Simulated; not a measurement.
**The substitutional impurity Li_Si in SiC (F-43m) at charge 0**

One charge state (0) of a substitutional impurity in SiC (F-43m), run in a cell of 54 host atoms with 1 Si taken out and 1 Li put in.

Main program and level: unnamed code; plane-wave PAW DFT, r2SCAN; relaxation and single points of a defect supercell.

### Step 1. Starting point

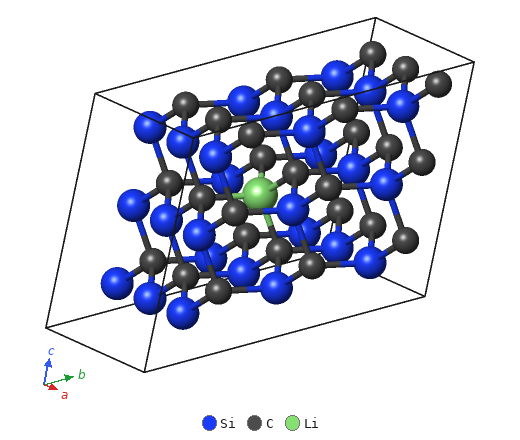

Start, viewed slightly off an axis; silicon blue, carbon dark grey, lithium green.

The cell holds 54 atoms: 26 Si, 27 C and 1 Li. Cell: a = 9.242 Å, b = 9.242 Å, c = 9.242 Å, α = 60.0°, β = 60.0°, γ = 60.0°. It derives from SiC (space group F-43m). Nearest the centre at fractional (0.333, 0.667, 0.667): Li35 at 0.00 Å, C30 at 1.89 Å, C34 at 1.89 Å, C36 at 1.89 Å, C18 at 1.89 Å, Si25 at 3.08 Å, Si23 at 3.08 Å, Si13 at 3.08 Å.

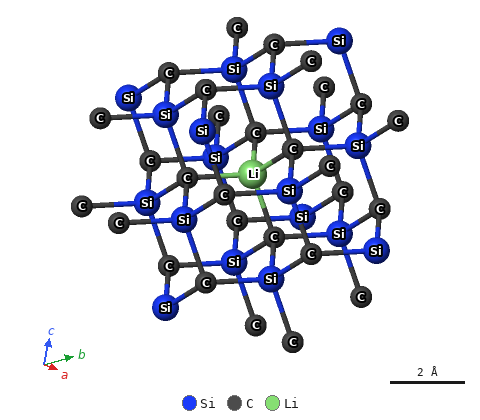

The atoms within 5 Å of the centre.

The host's dielectric constants go in as inputs: 7.06 for the electrons alone, 10.43 with the ions, computed on the host (DFPT, PBEsol, on the r2SCAN cell), and a cell off the functional's own equilibrium shifts the ionic part.

The cell's shortest repeat is 9.2 Å.

The run is spin-polarised, with the moment locked to 1 μB.

### Step 2. Relaxing the atoms, r2SCAN

Random displacements of about 0.05 Å break the site symmetry at the start, so that the relaxation can reach a distorted minimum if there is one. Forces are taken on a 2×2×2 shifted mesh. The electron count is odd, so at least one spin is unpaired; this run locks the moment at 1 μB.

Input file q0_M1.relax/input.yaml:

```yaml
crystal:
  lattice:
    - [0.0, 6.53488873, 6.53488873]
    - [6.53488873, 0.0, 6.53488873]
    - [6.53488873, 6.53488873, 0.0]
  atoms:
    - { symbol: Si, position: [0.0, 0.0, 0.0] }
    - { symbol: C, position: [0.08333333, 0.08333333, 0.08333333] }
    - { symbol: Si, position: [0.0, 0.0, 0.33333333] }
    - { symbol: C, position: [0.08333333, 0.08333333, 0.41666667] }
    - { symbol: Si, position: [0.0, 0.0, 0.66666667] }
    - { symbol: C, position: [0.08333333, 0.08333333, 0.75] }
    - { symbol: Si, position: [0.0, 0.33333333, 0.0] }
    - { symbol: C, position: [0.08333333, 0.41666667, 0.08333333] }
    - { symbol: Si, position: [0.0, 0.33333333, 0.33333333] }
    - { symbol: C, position: [0.08333333, 0.41666667, 0.41666667] }
    - { symbol: Si, position: [0.0, 0.33333333, 0.66666667] }
    - { symbol: C, position: [0.08333333, 0.41666667, 0.75] }
    - { symbol: Si, position: [0.0, 0.66666667, 0.0] }
    - { symbol: C, position: [0.08333333, 0.75, 0.08333333] }
    - { symbol: Si, position: [0.0, 0.66666667, 0.33333333] }
    - { symbol: C, position: [0.08333333, 0.75, 0.41666667] }
    - { symbol: Si, position: [0.0, 0.66666667, 0.66666667] }
    - { symbol: C, position: [0.08333333, 0.75, 0.75] }
    - { symbol: Si, position: [0.33333333, 0.0, 0.0] }
    - { symbol: C, position: [0.41666667, 0.08333333, 0.08333333] }
    - { symbol: Si, position: [0.33333333, 0.0, 0.33333333] }
    - { symbol: C, position: [0.41666667, 0.08333333, 0.41666667] }
    - { symbol: Si, position: [0.33333333, 0.0, 0.66666667] }
    - { symbol: C, position: [0.41666667, 0.08333333, 0.75] }
    - { symbol: Si, position: [0.33333333, 0.33333333, 0.0] }
    - { symbol: C, position: [0.41666667, 0.41666667, 0.08333333] }
    - { symbol: Si, position: [0.33333333, 0.33333333, 0.33333333] }
    - { symbol: C, position: [0.41666667, 0.41666667, 0.41666667] }
    - { symbol: Si, position: [0.33333333, 0.33333333, 0.66666667] }
    - { symbol: C, position: [0.41666667, 0.41666667, 0.75] }
    - { symbol: Si, position: [0.33333333, 0.66666667, 0.0] }
    - { symbol: C, position: [0.41666667, 0.75, 0.08333333] }
    - { symbol: Si, position: [0.33333333, 0.66666667, 0.33333333] }
    - { symbol: C, position: [0.41666667, 0.75, 0.41666667] }
    - { symbol: Li, position: [0.33333333, 0.66666667, 0.66666667] }
    - { symbol: C, position: [0.41666667, 0.75, 0.75] }
    - { symbol: Si, position: [0.66666667, 0.0, 0.0] }
    - { symbol: C, position: [0.75, 0.08333333, 0.08333333] }
    - { symbol: Si, position: [0.66666667, 0.0, 0.33333333] }
    - { symbol: C, position: [0.75, 0.08333333, 0.41666667] }
    - { symbol: Si, position: [0.66666667, 0.0, 0.66666667] }
    - { symbol: C, position: [0.75, 0.08333333, 0.75] }
    - { symbol: Si, position: [0.66666667, 0.33333333, 0.0] }
    - { symbol: C, position: [0.75, 0.41666667, 0.08333333] }
    - { symbol: Si, position: [0.66666667, 0.33333333, 0.33333333] }
    - { symbol: C, position: [0.75, 0.41666667, 0.41666667] }
    - { symbol: Si, position: [0.66666667, 0.33333333, 0.66666667] }
    - { symbol: C, position: [0.75, 0.41666667, 0.75] }
    - { symbol: Si, position: [0.66666667, 0.66666667, 0.0] }
    - { symbol: C, position: [0.75, 0.75, 0.08333333] }
    - { symbol: Si, position: [0.66666667, 0.66666667, 0.33333333] }
    - { symbol: C, position: [0.75, 0.75, 0.41666667] }
    - { symbol: Si, position: [0.66666667, 0.66666667, 0.66666667] }
    - { symbol: C, position: [0.75, 0.75, 0.75] }
  host:
    repeats: [3, 3, 3]
    atoms:
      - { symbol: Si, position: [0.0, 0.0, 0.0] }
      - { symbol: C, position: [0.25, 0.25, 0.25] }
basis:
  ecutwfc: 500
  xc_grid: 2
hamiltonian:
  xc: r2scan
  pseudopotentials: { kind: paw, paw: { folder: soft_1 } }
kpoints:
  mp_grid: { grid: [2, 2, 2], shift: [0.5, 0.5, 0.5] }
magnetization:
  spin_polarized: true
  initial_magnetization: 1
  spin_locking: { lock_magnetization: hard }
scf:
  occupations: { method: fixed }
  max_iter: 100
output:
  forces: true
  charged_corrections:
    epsilon: 7.06
    static_epsilon: 10.43
    defect_position: [0.333333, 0.666667, 0.666667]
relax:
  f_tol: 0.02
  max_steps: 80
  random_displacement: { amplitude: 0.05, seed: 8417 }
checkpoint:
  write: "../q0_M1.relax.run"
  compress: false
  write_wavefunctions: true
  write_every: 100000
```

Launch:

```sh
$ dft run input.yaml --threads 4 --pin off --max-ram 7536MiB --backend cpu --events-out ev --progress --plain --runs-dir out
```

Numbers of over 12 decimals in the logs are rounded to 6 here.

Output:

```text
[... repeated set-up lines and file paths are left out, and long positions are rounded to six places ...]
Warning: This run holds its total moment fixed (magnetization.spin_locking.lock_magnetization: hard) and mixes its density by anderson or broyden (scf.mixing.algorithm, typed or taken by auto). [...]
Engine: dft, x86_64-unknown-linux-gnu
Pseudopotentials: kind: paw
Pseudopotential: Si, paw, valence charge 4, recommended cutoff 500 eV (meta_gga), soft_1/Si.paw
Pseudopotential: C, paw, valence charge 4, recommended cutoff 500 eV (meta_gga), soft_1/C.paw
Pseudopotential: Li, paw, valence charge 3, recommended cutoff 500 eV (meta_gga), soft_1/Li.paw
Functional definition: r2SCAN
  parameter k0 = 0.174
  parameter k1 = 0.065
  parameter a1 = 4.9479
  exchange = r2scan_x(k0 = k0, k1 = k1, a1 = a1)
  correlation = r2scan_c
Crystal: 54 atoms, lattice volume = 558.142 Å³
Basis set: ecut = 500 eV, 14163 PW (Γ), exchange–correlation on 144×144×144 points (8 copies of the dense FFT grid, shifted against one another)
Bands: 162, of which v1, the nominal top of the filled ones, is band 108 counted from 1 (107 counted from 0)
Symmetry: 1 space group operations
k-points: 4 of 8 (time reversal used)
Non-local potential: Si, projectors of the file, l = 0: 2, l = 1: 2, l = 2: 1
Non-local potential: C, projectors of the file, l = 0: 2, l = 1: 2, l = 2: 1
Non-local potential: Li, projectors of the file, l = 0: 3, l = 1: 2, l = 2: 1
PAW form: soft (Blöchl's): semilocal exchange-correlation on the pseudo side does not see the compensation charge
PAW frozen core: Si, regenerated for the run's functional (the file was generated under x = pbe(κ = 0.804, μ = 0.219515), c = pbe(β = 0.066725))
PAW frozen core: C, regenerated for the run's functional (the file was generated under x = pbe(κ = 0.804, μ = 0.219515), c = pbe(β = 0.066725))
PAW one-centre angular grid: Si, 302 points (default); XC on 160 Gauss nodes
PAW one-centre angular grid: C, 302 points (default); XC on 219 of its mesh's 2255 points in the sphere
PAW one-centre angular grid: Li, 302 points (default); XC on 295 of its mesh's 2161 points in the sphere
Initial density: superposition of atomic densities (chi_scale 0.1, normalization cell, long waves kept (reshape's long-wave potential 0.11 eV rms))
Starting moments: Σ|m| = 1 μB on 54 of 54 sites
Initial wavefunctions: pseudopotential atomic-orbital guess
Functional: x = r2scan, c = r2scan; τ floored in thin density (d = 2e-4 eV/Å³)
SCF iter   1: F=—  HF=-23659.554894 eV  |F-HF|=—  |Δ(HF+E_count)|=         —  Δρ=7.13e-2 (↑7.13e-2 ↓6.95e-2)  dr2=1.47e2  dr2_τ=3.57e0  dr2_m=3.00e-2  M=1.000 μB ∫|m|=1.001 μB  β_m=1.20  ethr=3.10e-3  ⟨swp⟩=5.0  Hψ=4482  notcnv=0  defer=412
preconditioner: auto → Resta (q_TF=auto, 2.327 Å⁻¹)  ε∞=3.9  [insulator: Δε(μ)=0.049 eV  Ē_g=13.469 eV  n_scr=112 (ndim 8)  ℏωp=22.9 eV  f_vac=0.000  ε∞_Penn≈3.9]
spin=Collinear: Resta preconditioning applied to the charge; magnetization (m = ρ↑ − ρ↓) channel mixes plain (no charge-response kernel on spin).
SCF iter   2: F=—  HF=-23631.688943 eV  |F-HF|=—  |Δ(HF+E_count)|=    2.79e1  Δρ=4.16e-2 (↑4.14e-2 ↓4.16e-2)  dr2=4.66e1  dr2_τ=2.06e-1  dr2_m=3.38e-2  M=1.000 μB ∫|m|=1.181 μB  β_m=1.20  ethr=3.10e-3  ⟨swp⟩=3.0  Hψ=2256  notcnv=0  defer=418  κ⁻¹=1.0e0(r=1)
SCF iter   3: F=—  HF=-23623.104726 eV  |F-HF|=—  |Δ(HF+E_count)|=    8.58e0  Δρ=1.73e-2 (↑1.69e-2 ↓1.73e-2)  dr2=5.34e0  dr2_τ=4.42e-2  dr2_m=1.24e-2  M=1.000 μB ∫|m|=1.585 μB  β_m=1.20  ethr=3.10e-3  ⟨swp⟩=3.4  Hψ=1917  notcnv=0  defer=419  κ⁻¹=1.0e-1(r=2)
SCF iter   4: F=—  HF=-23623.380338 eV  |F-HF|=—  |Δ(HF+E_count)|=   2.76e-1  Δρ=1.10e-2 (↑1.10e-2 ↓1.07e-2)  dr2=1.53e0  dr2_τ=1.01e-2  dr2_m=3.75e-3  M=1.000 μB ∫|m|=1.679 μB  β_m=1.20  ethr=2.48e-3  ⟨swp⟩=3.0  Hψ=2039  notcnv=0  defer=415  κ⁻¹=8.9e-3(r=3)
SCF iter   5: F=—  HF=-23623.609244 eV  |F-HF|=—  |Δ(HF+E_count)|=   2.29e-1  Δρ=4.64e-3 (↑4.49e-3 ↓4.64e-3)  dr2=2.95e-1  dr2_τ=2.18e-3  dr2_m=1.10e-3  M=1.000 μB ∫|m|=1.741 μB  β_m=1.20  ethr=7.11e-4  ⟨swp⟩=2.5  Hψ=981  notcnv=0  defer=420  κ⁻¹=2.1e-3(r=4)
SCF iter   6: F=—  HF=-23623.659642 eV  |F-HF|=—  |Δ(HF+E_count)|=   5.04e-2  Δρ=1.31e-3 (↑1.31e-3 ↓1.27e-3)  dr2=3.35e-2  dr2_τ=3.94e-4  dr2_m=2.56e-4  M=1.000 μB ∫|m|=1.803 μB  β_m=1.20  ethr=1.37e-4  ⟨swp⟩=3.2  Hψ=1866  notcnv=0  defer=420  κ⁻¹=7.0e-4(r=5)
SCF iter   7: F=—  HF=-23623.666553 eV  |F-HF|=—  |Δ(HF+E_count)|=   6.91e-3  Δρ=5.74e-4 (↑5.74e-4 ↓5.61e-4)  dr2=4.43e-3  dr2_τ=5.79e-5  dr2_m=6.29e-5  M=1.000 μB ∫|m|=1.824 μB  β_m=1.20  ethr=1.56e-5  ⟨swp⟩=2.9  Hψ=1628  notcnv=0  defer=420  κ⁻¹=9.8e-5(r=6)
SCF iter   8: F=—  HF=-23623.667677 eV  |F-HF|=—  |Δ(HF+E_count)|=   1.12e-3  Δρ=4.01e-4 (↑3.98e-4 ↓4.01e-4)  dr2=1.89e-3  dr2_τ=1.66e-5  dr2_m=3.37e-5  M=1.000 μB ∫|m|=1.829 μB  β_m=1.20  ethr=2.06e-6  ⟨swp⟩=2.1  Hψ=1654  notcnv=0  defer=420  κ⁻¹=6.2e-6(r=7)
SCF iter   9: F=—  HF=-23623.668734 eV  |F-HF|=—  |Δ(HF+E_count)|=   1.06e-3  Δρ=1.84e-4 (↑1.84e-4 ↓1.71e-4)  dr2=2.58e-4  dr2_τ=5.77e-6  dr2_m=6.07e-5  M=1.000 μB ∫|m|=1.828 μB  β_m=1.20  ethr=8.81e-7  ⟨swp⟩=2.0  Hψ=1748  notcnv=0  defer=420  κ⁻¹=1.9e-6(r=8)
SCF iter  10: F=—  HF=-23623.669297 eV  |F-HF|=—  |Δ(HF+E_count)|=   5.63e-4  Δρ=1.61e-4 (↑1.61e-4 ↓1.38e-4)  dr2=8.96e-5  dr2_τ=6.41e-6  dr2_m=9.38e-5  M=1.000 μB ∫|m|=1.830 μB  β_m=1.20  ethr=1.20e-7  ⟨swp⟩=3.0  Hψ=1877  notcnv=0  defer=420  κ⁻¹=6.3e-7(r=8)
SCF iter  11: F=—  HF=-23623.669660 eV  |F-HF|=—  |Δ(HF+E_count)|=   3.63e-4  Δρ=1.77e-4 (↑1.77e-4 ↓1.50e-4)  dr2=8.02e-5  dr2_τ=8.05e-6  dr2_m=1.21e-4  M=1.000 μB ∫|m|=1.832 μB  β_m=1.20  ethr=4.17e-8  ⟨swp⟩=3.0  Hψ=1840  notcnv=0  defer=420  κ⁻¹=1.0e-6(r=8)
SCF iter  12: F=—  HF=-23623.669206 eV  |F-HF|=—  |Δ(HF+E_count)|=   4.54e-4  Δρ=1.51e-4 (↑1.51e-4 ↓1.29e-4)  dr2=7.13e-5  dr2_τ=5.69e-6  dr2_m=8.47e-5  M=1.000 μB ∫|m|=1.829 μB  β_m=1.20  ethr=3.73e-8  ⟨swp⟩=3.0  Hψ=1846  notcnv=0  defer=420  κ⁻¹=1.4e-6(r=8)
SCF iter  13: F=—  HF=-23623.668271 eV  |F-HF|=—  |Δ(HF+E_count)|=   9.35e-4  Δρ=4.99e-5 (↑4.36e-5 ↓4.99e-5)  dr2=3.17e-5  dr2_τ=4.18e-7  dr2_m=5.45e-6  M=1.000 μB ∫|m|=1.822 μB  β_m=1.20  ethr=3.31e-8  ⟨swp⟩=4.0  Hψ=2693  notcnv=0  defer=420  κ⁻¹=8.8e-2(r=7)
SCF iter  14: F=—  HF=-23623.668424 eV  |F-HF|=—  |Δ(HF+E_count)|=   1.52e-4  Δρ=6.79e-5 (↑6.79e-5 ↓5.49e-5)  dr2=1.57e-5  dr2_τ=1.10e-6  dr2_m=1.60e-5  M=1.000 μB ∫|m|=1.821 μB  β_m=1.20  ethr=1.48e-8  ⟨swp⟩=3.4  Hψ=2488  notcnv=0  defer=420  κ⁻¹=6.8e-2(r=7)
[...]
relax step   4: F+E_penalty+E_count = -23626.52696592 eV  Δ(F+E_penalty+E_count) = -1.611e-2 eV  max|allowed force component| = 1.493e-1 eV/Å  Δτ_max = 0.0412 Å  (8 SCF iters, dr2 threshold 3.71e-6 eV, accepted)
relax step   5: F+E_penalty+E_count = -23626.53160477 eV  Δ(F+E_penalty+E_count) = -4.639e-3 eV  max|allowed force component| = 2.482e-2 eV/Å  Δτ_max = 0.0148 Å  (7 SCF iters, dr2 threshold 1.39e-6 eV, accepted)
SCF iter   1: F=—  HF=-23626.532030 eV  |F-HF|=—  |Δ(HF+E_count)|=         —  Δρ=9.37e-5 (↑8.50e-5 ↓9.37e-5)  dr2=1.82e-4  dr2_τ=2.62e-5  dr2_m=7.43e-6  M=1.000 μB ∫|m|=2.739 μB  β_m=1.20  ethr=1.99e-6  ⟨swp⟩=4.8  Hψ=2368  notcnv=0  defer=420
SCF iter   2: F=—  HF=-23626.532074 eV  |F-HF|=—  |Δ(HF+E_count)|=   4.43e-5  Δρ=6.04e-5 (↑5.41e-5 ↓6.04e-5)  dr2=7.98e-5  dr2_τ=3.40e-7  dr2_m=8.75e-7  M=1.000 μB ∫|m|=2.739 μB  β_m=1.20  ethr=8.46e-8  ⟨swp⟩=2.0  Hψ=2220  notcnv=0  defer=402  κ⁻¹=1.0e0(r=1)
SCF iter   3: F=—  HF=-23626.531849 eV  |F-HF|=—  |Δ(HF+E_count)|=   2.25e-4  Δρ=3.32e-5 (↑3.04e-5 ↓3.32e-5)  dr2=2.39e-5  dr2_τ=8.61e-8  dr2_m=1.83e-7  M=1.000 μB ∫|m|=2.738 μB  β_m=1.20  ethr=3.71e-8  ⟨swp⟩=2.0  Hψ=1594  notcnv=0  defer=382  κ⁻¹=1.5e-1(r=2)
SCF iter   4: F=—  HF=-23626.531850 eV  |F-HF|=—  |Δ(HF+E_count)|=   1.42e-6  Δρ=1.47e-5 (↑1.47e-5 ↓1.46e-5)  dr2=4.66e-6  dr2_τ=2.92e-8  dr2_m=3.24e-8  M=1.000 μB ∫|m|=2.739 μB  β_m=1.20  ethr=1.11e-8  ⟨swp⟩=2.0  Hψ=1774  notcnv=0  defer=382  κ⁻¹=3.0e-2(r=3)
SCF iter   5: F=—  HF=-23626.531851 eV  |F-HF|=—  |Δ(HF+E_count)|=   6.86e-7  Δρ=8.04e-6 (↑7.27e-6 ↓8.04e-6)  dr2=1.08e-6  dr2_τ=6.88e-9  dr2_m=1.82e-8  M=1.000 μB ∫|m|=2.739 μB  β_m=1.20  ethr=2.17e-9  ⟨swp⟩=2.0  Hψ=1774  notcnv=0  defer=382  κ⁻¹=4.0e-3(r=4)
SCF iter   6: F=—  HF=-23626.531851 eV  |F-HF|=—  |Δ(HF+E_count)|=   2.25e-7  Δρ=4.16e-6 (↑3.64e-6 ↓4.16e-6)  dr2=2.55e-7  dr2_τ=1.69e-9  dr2_m=5.34e-9  M=1.000 μB ∫|m|=2.739 μB  β_m=1.20  ethr=5.03e-10  ⟨swp⟩=2.0  Hψ=1774  notcnv=0  defer=382  κ⁻¹=1.6e-3(r=5)
SCF iter   7: F=-23626.531851 eV  HF=-23626.531851 eV  |F-HF|=1.09e-8  |Δ(HF+E_count)|=   8.69e-8  Δρ=1.97e-6 (↑1.90e-6 ↓1.97e-6)  dr2=6.83e-8  dr2_τ=4.77e-10  dr2_m=1.22e-9  M=1.000 μB ∫|m|=2.739 μB  ethr=4.65e-11  ⟨swp⟩=4.0  Hψ=3539  notcnv=0
SCF 6 converged in 7 iterations: F = -23626.531851 eV  dr2 = 6.83e-8
relax step   6: F+E_penalty+E_count = -23626.53185134 eV  Δ(F+E_penalty+E_count) = -2.466e-4 eV  max|allowed force component| = 7.745e-3 eV/Å  Δτ_max = 0.0060 Å  (7 SCF iters, accepted)
NSCF: frozen V_eff on 4 k-points
the band table was solved once a step of the walk had ended and its energy, with any forces and stress, was formed, with the checks that follow a solve (7677 applications of the Hamiltonian). They found nothing against the state; [...]
iter 1 solved again at ethr=3.18e-11 eV; its pass at ethr=3.10e-3 eV (dr2=6.83e-8 eV) is discarded
SCF iter   1: F=—  HF=-23626.531851 eV  |F-HF|=—  |Δ(HF+E_count)|=         —  Δρ=1.97e-6 (↑1.90e-6 ↓1.97e-6)  dr2=6.83e-8  dr2_τ=4.77e-10  dr2_m=1.22e-9  M=1.000 μB ∫|m|=2.739 μB  β_m=1.20  ethr=3.18e-11  ⟨swp⟩=1.0  Hψ=3624  notcnv=0
SCF iter   2: F=-23626.531851 eV  HF=-23626.531851 eV  |F-HF|=1.01e-8  |Δ(HF+E_count)|=   1.41e-8  Δρ=1.42e-6 (↑1.37e-6 ↓1.42e-6)  dr2=3.69e-8  dr2_τ=2.06e-10  dr2_m=2.63e-10  M=1.000 μB ∫|m|=2.739 μB  ethr=3.18e-11  ⟨swp⟩=3.0  Hψ=2810  notcnv=0
SCF 7 converged in 2 iterations: F = -23626.531851 eV  dr2 = 3.69e-8
NSCF: frozen V_eff on 4 k-points
the band table was solved once a step of the walk had ended and its energy, with any forces and stress, was formed, with the checks that follow a solve (4866 applications of the Hamiltonian). They found nothing against the state; [...]
SCF converged after 2 iterations
Stability not checked: this state was not tested for a lower state beside it, because the mixer in use, unlike msr1, does not test its closes by its own steps (another_mixer; see scf.mixing.algorithm and scf.lower_state_search)
Magnetization: 1.0000 μB (108.0000 up, 107.0000 down)
Absolute magnetization: 2.7457 μB (∫|ρ↑−ρ↓|, with the PAW one-centre terms)
Spin contamination: 0.8019 ħ² per cell (⟨S²⟩ above its minimum at these occupations)
Per-site moments (μB) at R_I (Å): [(1.3705432042857597e-5, 0.778169), (-0.00242923, 0.778412), (-2.4031573707999944e-5, 0.778187), [... 51 left out ...]
Free energy (F): -23626.531851 eV
Harris-Foulkes:  -23626.531851 eV  (|F-HF|=1.01e-8)
Internal energy: -23626.531851 eV  (E = F + TS)
E sigma→0 (E₀):  -23626.531851 eV
Fermi energy:    9.443141 (↑ 9.290802, ↓ 9.443141) eV
--- Per-component energies (eV) ---
  E_band       = 559.600145
  E_kinetic    = 3583.482299
  E_local      = -2723.749427  (includes V_loc(G=0)·N_el)
  E_nonlocal   = 1151.983909
  E_hartree    = 906.525910
  E_xc         = -2692.788361
  E_vxc        = -3138.743540  (∫ρ·V_xc dr)
  E_paw        = -16244.797041  (= ΣΔE_a)
  E_vpaw       = -272.837296  (= ΣTr[D̂ρ^β])
  E_aug_tail   = 0.000516  (compensation charges beyond the density's cutoff)
  E_vtau       = 146.411867  (kinetic-family band-sum trace: ∫τ·v_τ [+ j·A + Jᵃ·Aᵃ] dr)
  E_ewald      = -7604.533501
  E_core_change = -2.656155  (= ΣΔE_core)
  E_smearing   = -0.000000  (= −TS)
  E_closure    = 0.000000  (closes the sum)
  Σ components = -23626.531851   (vs F -23626.531851, Δ=0.00e0)
--- Forces (eV/Å), atoms counted from 1 ---
  atom   1  Si     0.00195898    -0.00075683    -0.00111534
  atom   2  C      0.00025579     0.00101593    -0.00012759
  [... 2 atoms left out ...]
  atom   5  Si    -0.00396964     0.00356640    -0.00088999
  [... 7 atoms left out ...]
  atom  13  Si     0.00033575    -0.00168132     0.00222834
  [... 4 atoms left out ...]
  atom  18  C      0.00061238    -0.00250323     0.00264608
  [... 4 atoms left out ...]
  atom  23  Si    -0.00209029     0.00230018    -0.00103878
  [... 6 atoms left out ...]
  atom  30  C     -0.00166288    -0.00025057    -0.00353346
  atom  31  Si    -0.00047759     0.00031805     0.00054384
  [... 2 atoms left out ...]
  atom  34  C      0.00414978    -0.00186835    -0.00248176
  atom  35  Li    -0.00765896     0.00728246     0.00322358
  atom  36  C      0.00050846    -0.00558177    -0.00193255
  [... 16 atoms left out ...]
  atom  53  Si     0.00231295    -0.00067184     0.00152696
  [... 1 atom left out ...]
  max |Σ_I F_I| component: 5.12e-3 eV/Å
--- Band table (eV; the first three rows and the last of 8) ---
  k-point 0 ↑: bands = ["-36.2396", "-6.8960", "-5.8215", "-5.1767", [... 154 left out ...] "18.0202", "18.0324", "18.0971", "18.3133"]
  k-point 1 ↑: bands = ["-36.2396", "-6.5413", "-6.1712", "-5.8037", [... 154 left out ...] "17.8163", "17.8532", "17.8828", "18.0554"]
  [... further k-points left out ...]
--- Relaxed structure (6 steps of the walk, 6 accepted, 0 SCFs on fresh bases) ---
  F+E_penalty+E_count = -23626.53185134 eV   max|allowed force component| = 7.745e-3 eV/Å
  atoms:
    - { symbol: Si, position: [0.000466, 0.000426, -0.000620] }
    - { symbol: C, position: [0.083833, 0.083832, 0.082771] }
    [... 2 atoms left out ...]
    - { symbol: Si, position: [0.000554, 0.003583, 0.664510] }
    [... 7 atoms left out ...]
    - { symbol: Si, position: [0.000604, 0.665531, 0.002507] }
    [... 4 atoms left out ...]
    - { symbol: C, position: [0.054035, 0.760343, 0.759319] }
    [... 4 atoms left out ...]
    - { symbol: Si, position: [0.333443, 0.000650, 0.665314] }
    [... 6 atoms left out ...]
    - { symbol: C, position: [0.424565, 0.393254, 0.757844] }
    - { symbol: Si, position: [0.333461, 0.666373, -0.000442] }
    [... 2 atoms left out ...]
    - { symbol: C, position: [0.424696, 0.759011, 0.391852] }
    - { symbol: Li, position: [0.333478, 0.667116, 0.665656] }
    - { symbol: C, position: [0.424704, 0.758459, 0.757393] }
    [... 16 atoms left out ...]
    - { symbol: Si, position: [0.666907, 0.666843, 0.665804] }
    [... 1 atom left out ...]
```

The job ended after 8.1 min (4 threads of Intel Xeon Platinum 8259CL at 2.50GHz (Skylake/Cascade Lake), shared host; peak memory 3.3 GiB).

(Part 1 of 2 ends here.)

[Logs are printed without paths, hosts, clocks, repeated set-up lines and the standing remarks that a program may print on its own settings, such as how far it seeks lower states.]

[Hosts, paths, dates, database ids (printed as entryN), source tags and the programs' standing remarks are cut or masked in the printed files.]

[A defect's name tells the site on which it was built; relaxed atoms can leave that site.]

[For some hosts the program warned that the k-mesh of the response run may be too coarse for force constants and the static dielectric constant; such warnings are not shown here.]
